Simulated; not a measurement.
# Second-order quadrupolar lines: ¹⁷O in NaOH

NaOH (space group R3m, No. 160). The field gradients at the nuclei come from a PBEsol calculation by the program. ¹⁷O has spin 5/2. Drawn is its central transition under fast spinning, to second order in the quadrupolar coupling, with 4.5 ppm of broadening; dotted lines mark the isotropic shift.

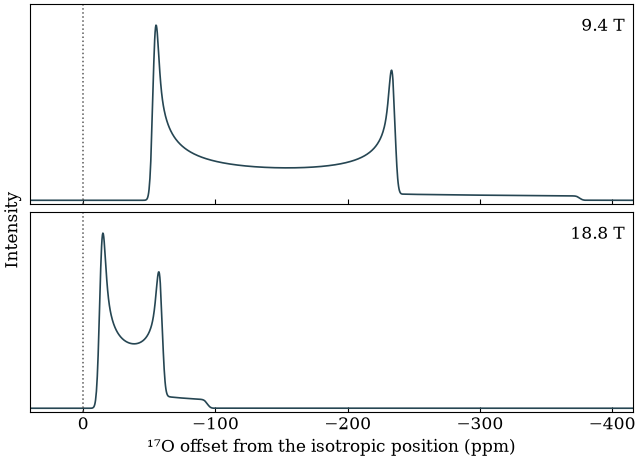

| site | neighbours | atoms in the computed cell | C_Q (MHz) | η |
| --- | --- | --- | --- | --- |
| O | the oxygen of a hydroxyl group | 1 | 8.59 | 0.00 |

One site gives one such line: its steps and horns come from crystallites in all orientations, not from several sites. The second-order effect pulls the line to the right of its isotropic position, the centre of gravity of O by 150.2 ppm at 9.4 T and by 37.5 ppm at 18.8 T. In ppm it falls with the square of the field, so the line also narrows by the same factor, 4.0. NMR of NaOH has been measured on another structure (Cmcm).

Run time: 1.2 s on 4 threads of Arm Neoverse V1, shared host (SCF and fields at the nuclei, PBEsol, NaHO, 3 atoms, k-mesh 7×7×7, cutoff 420 eV).
